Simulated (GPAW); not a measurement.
Two runs on KCl (Sylvite).

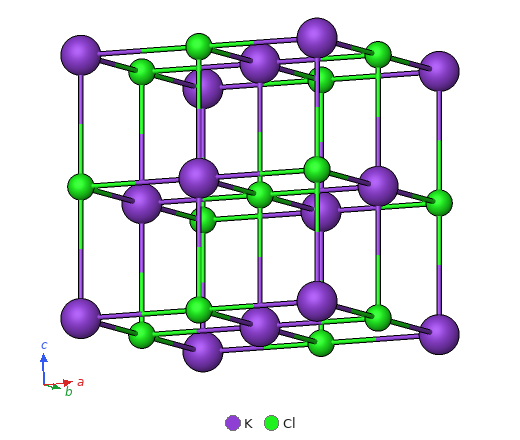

The structure (potassium purple, chlorine green). Some periodic images of atoms are drawn too.

It takes space group Fm-3m (No. 225, cubic). The conventional cell has a = 6.293 Å, b = 6.293 Å, c = 6.293 Å, α = 90.00°, β = 90.00°, γ = 90.00°. K has 6 Cl at 3.15 Å nearest. Cl has 6 K at 3.15 Å nearest. Farther neighbours and most contacts between anions are not listed.

```
K Cl
1.0
     0.00000    3.14647    3.14647
     3.14647    0.00000    3.14647
     3.14647    3.14647    0.00000
K Cl
1 1
Direct
  0.00000 0.00000 0.00000
  0.50000 0.50000 0.50000
```

The cell and positions come from the Crystallography Open Database and are kept as given unless a step says otherwise.

The first (GPAW, G0W0 on PBE, PAW, 4×4×4 mesh, 341 bands, screening to 180 eV, Godby-Needs plasmon pole) moved the gap on the mesh from 5.19 eV to 8.04 eV.

What gap does the second give (GPAW, one-shot PBE0 on PBE, PAW, 4×4×4 mesh, static)?

7.25 eV, that is −0.79 eV from the first. A hybrid holds a fixed share of exchange, and no screening is computed.

Wall times in the study that this comes from, which may hold more runs than are used here (GPAW, KCl, 2 atoms, cutoff 450 eV), all on 4 MPI ranks of Arm Neoverse V1, shared host:

| run | level | k-mesh | bands | screening cutoff | frequencies | wall time |
| --- | --- | --- | --- | --- | --- | --- |
| SCF | PBE | 6×6×6 | – | – | – | 7.2 s |
| states at fixed density | PBE | 4×4×4 | 745 | – | – | 13 s |
| G0W0 | PBE | 4×4×4 | 341 | 180 eV | plasmon pole | 2 min |
| hybrid levels | PBE0 on PBE | 4×4×4 | – | – | – | 3.4 s |

Each time is that of one step. Some steps read the files of earlier runs, which need not all be listed here.

[Paths, hosts, dates, memory and timing lines, banners, echoed tables and standing remarks are left out of the program output.]

[Logs are printed without paths, hosts, clocks, repeated set-up lines and the standing remarks that a program may print on its own settings, such as how far it seeks lower states.]

[Runs of the session that timed out or met a known fault of the program may be left out.]

[Hosts, paths, dates, database ids (printed as entryN), source tags and the programs' standing remarks are cut or masked in the printed files.]
